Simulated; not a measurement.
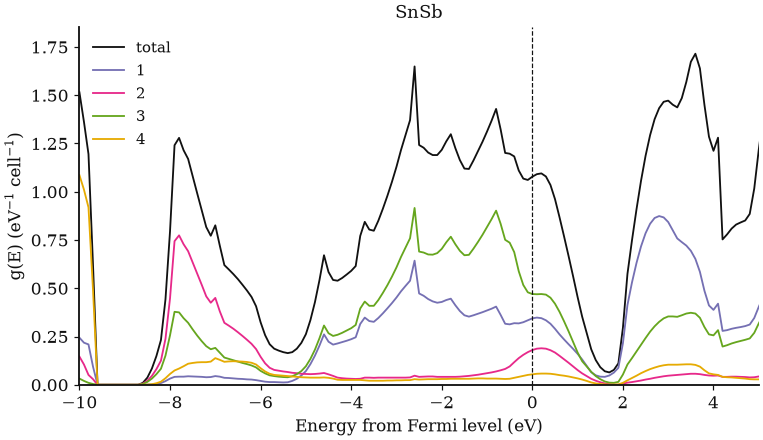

Density of states. Energies are counted from the Fermi level. The partial curves are projected on Löwdin-orthogonalised atomic shells.

Calculation on SnSb, space group R-3m, 2 atoms in the cell.

Method: DFT HSE06, scalar-relativistic, plane waves, PAW, no spin polarisation, 6×6×6 k mesh, 420 eV cutoff, Gaussian smearing of 0.1 eV.

The numbered curves are projections. Which is which? The candidates: Sb 5p, Sb 5s, Sn 5p, Sn 5s.

1 is Sn 5p; 2 is Sn 5s; 3 is Sb 5p; 4 is Sb 5s.

Metal or insulator, and how many states lie at the Fermi level?

It is a metal. The density of states at the Fermi level is about 1.1 per eV and cell (mean within 0.25 eV), or 0.54 per atom.

Cost: the HSE06 single point behind this (2 atoms in its input) took 4.5 min of wall time on 2 threads of Arm Neoverse V2, with a peak memory of 2.1 GiB. The host was shared, so the time is rough. The program was a development build.
